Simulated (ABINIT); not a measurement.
# Which axis? Three views of SnS₂

SnS₂ (space group P6₃mc, No. 186), a = 3.672 Å and c = 11.614 Å. This is the relaxed structure, by PBE with D3(BJ) dispersion in ABINIT.

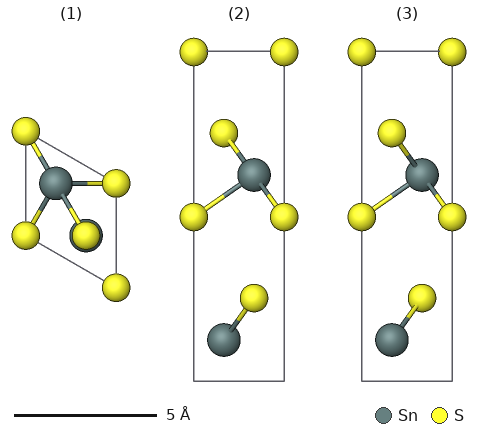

**Which panel looks down c?** Panel (1). Down c the outline of a hexagonal cell is a rhombus with angles of 60° and 120°, 3.67 Å on a side. The other two show rectangles of 3.18 by 11.61 Å, since a and b make an angle of 120° and so one of them is seen foreshortened.

Atoms that lie behind one another merge in such a view: the 12 balls drawn show at 8 places down a, 8 places down b and 6 places down c.

SnS₂ normally takes another structure (P3̄m1).

Cost of the run (ABINIT, relax cell and atoms, PBE+D3(BJ), SnS2, 6 atoms, k-mesh 6×6×2, cutoff 544.2 eV): 5.9 min of wall time on 4 MPI ranks of Arm Neoverse V1, shared host.
